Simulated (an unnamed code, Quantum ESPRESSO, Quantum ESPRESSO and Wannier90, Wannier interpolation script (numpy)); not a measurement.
# Mn3Sn: anomalous Hall and Nernst conductivities from Wannier functions

Wanted: a Wannier model of Mn3Sn with spin–orbit coupling, checked against the run, and its Hall response.

Method: PBE, plane waves, spinors with spin–orbit coupling; Wannier interpolation, in Quantum ESPRESSO and Wannier90.

## 1. The starting structure

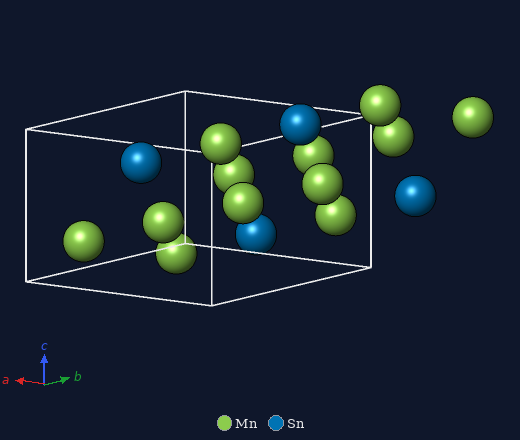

The starting structure, seen from a free direction (manganese green, tin blue). 1×2×1 cells are drawn.

The cell is taken from the Crystallography Open Database. 

## 2. The state with spin–orbit coupling

Without spin–orbit coupling the Hall response sought here is lost, so the run uses two-component states. It also sets the energy scale for the windows of the Wannier step. With the coupling on, the direction of the moments lowers the symmetry and decides which components may be finite.

Starting order: inverse triangular B.

scf.in reads:

```
&control
  calculation = 'scf', prefix = 'w', outdir = './tmp', pseudo_dir = './pseudo'
/
&system
  ibrav = 0, nat = 8, ntyp = 4
  ecutwfc = 72
  occupations = 'smearing', smearing = 'fd', degauss = 0.003675
  nbnd = 195
  noncolin = .true., lspinorb = .true.
  starting_magnetization(1) = 0.300, angle1(1) = 90.0000, angle2(1) = 0.0000
  starting_magnetization(2) = 0.300, angle1(2) = 90.0000, angle2(2) = 120.0000
  starting_magnetization(3) = 0.300, angle1(3) = 90.0000, angle2(3) = -120.0000
/
&electrons
  conv_thr = 1e-09, mixing_beta = 0.4, mixing_mode = 'plain', electron_maxstep = 100
/
CELL_PARAMETERS angstrom
 5.67000000 0.00000000 0.00000000
 -2.83500000 4.91036404 0.00000000
 0.00000000 0.00000000 4.53000000
ATOMIC_SPECIES
 Mn1 1.0 Mn.upf
 Mn2 1.0 Mn.upf
 Mn3 1.0 Mn.upf
 Sn 1.0 Sn.upf
ATOMIC_POSITIONS crystal
 Mn1 0.83300000 0.66600000 0.25000000
 Mn2 0.16700000 0.83300000 0.75000000
 Mn3 0.33400000 0.16700000 0.25000000
 Mn1 0.16700000 0.33400000 0.75000000
 Mn2 0.83300000 0.16700000 0.25000000
 Mn3 0.66600000 0.83300000 0.75000000
 Sn 0.33333333 0.66666667 0.25000000
 Sn 0.66666667 0.33333333 0.75000000
K_POINTS automatic
 4 4 4 0 0 0
```

On the command line:

```console
> OMP_NUM_THREADS=1 mpirun -n 8 pw.x -nk 8 -in scf.in > scf.out
```

The log of the run:

```text
[excerpt: banner, timings and solver notes left out]
Program PWSCF v.7.5 starts
     bravais-lattice index     =            0
     lattice parameter (alat)  =      10.7147  a.u.
     unit-cell volume          =     851.1215 (a.u.)^3
     number of atoms/cell      =            8
     number of atomic types    =            4
     number of electrons       =       118.00
     number of Kohn-Sham states=          195
     kinetic-energy cutoff     =      72.0000  Ry
     charge density cutoff     =     288.0000  Ry
     scf convergence threshold =      1.0E-09
     mixing beta               =       0.4000
     number of iterations used =            8  plain     mixing
     Exchange-correlation= PBE
                           (   1   4   3   4   0   0   0)
     Noncollinear calculation with spin-orbit
     celldm(1)=  10.714747  celldm(2)=   0.000000  celldm(3)=   0.000000
     celldm(4)=   0.000000  celldm(5)=   0.000000  celldm(6)=   0.000000
     crystal axes: (cart. coord. in units of alat)
               a(1) = (   1.000000   0.000000   0.000000 )
               a(2) = (  -0.500000   0.866025   0.000000 )
               a(3) = (   0.000000   0.000000   0.798942 )
     reciprocal axes: (cart. coord. in units 2 pi/alat)
               b(1) = (  1.000000  0.577350 -0.000000 )
[... cut ...]
     estimated scf accuracy    <       0.00000001 Ry
     total magnetization       =    -0.00    -0.00     0.00 Bohr mag/cell
     absolute magnetization    =    20.90 Bohr mag/cell
     iteration # 45     ecut=    72.00 Ry     beta= 0.40
     total energy              =   -1621.76848362 Ry
     estimated scf accuracy    <          6.8E-09 Ry
     total magnetization       =    -0.00    -0.00     0.00 Bohr mag/cell
     absolute magnetization    =    20.90 Bohr mag/cell
     iteration # 46     ecut=    72.00 Ry     beta= 0.40
     total energy              =   -1621.76848377 Ry
     estimated scf accuracy    <       0.00000003 Ry
     total magnetization       =    -0.00    -0.00    -0.00 Bohr mag/cell
     absolute magnetization    =    20.90 Bohr mag/cell
     iteration # 47     ecut=    72.00 Ry     beta= 0.40
     total energy              =   -1621.76848233 Ry
     estimated scf accuracy    <       0.00000002 Ry
     total magnetization       =    -0.00    -0.00    -0.00 Bohr mag/cell
     absolute magnetization    =    20.90 Bohr mag/cell
     iteration # 48     ecut=    72.00 Ry     beta= 0.40
     total energy              =   -1621.76848224 Ry
     estimated scf accuracy    <       0.00000001 Ry
     total magnetization       =    -0.00    -0.00     0.00 Bohr mag/cell
     absolute magnetization    =    20.90 Bohr mag/cell
     iteration # 49     ecut=    72.00 Ry     beta= 0.40
     iteration # 49     ecut=    72.00 Ry     beta= 0.40
```

Wall time 34 min (8 MPI ranks of Arm Neoverse V2, shared host).

The run was cut off at its time limit.

## 3. What came out

| Quantity | Value |
| --- | --- |
| Hall conductivities | none obtained |

In words: The self-consistent run was stopped at its time limit, so no Wannier model was built.

[Logs and program files are shortened in this print: banners, set-up blocks, solver, clock and traceback lines can be left out without a mark of their own.]

[Logs are printed without paths, hosts, clocks, repeated set-up lines and the standing remarks that a program may print on its own settings, such as how far it seeks lower states.]

[Hosts, paths, dates, database ids (printed as entryN), source tags and the programs' standing remarks are cut or masked in the printed files.]

[Where a cell is said to come from a database of computed structures, the database is the Materials Project.]

[Lattice constants of own cells that a recipe calls measured were typed without a cited source.]
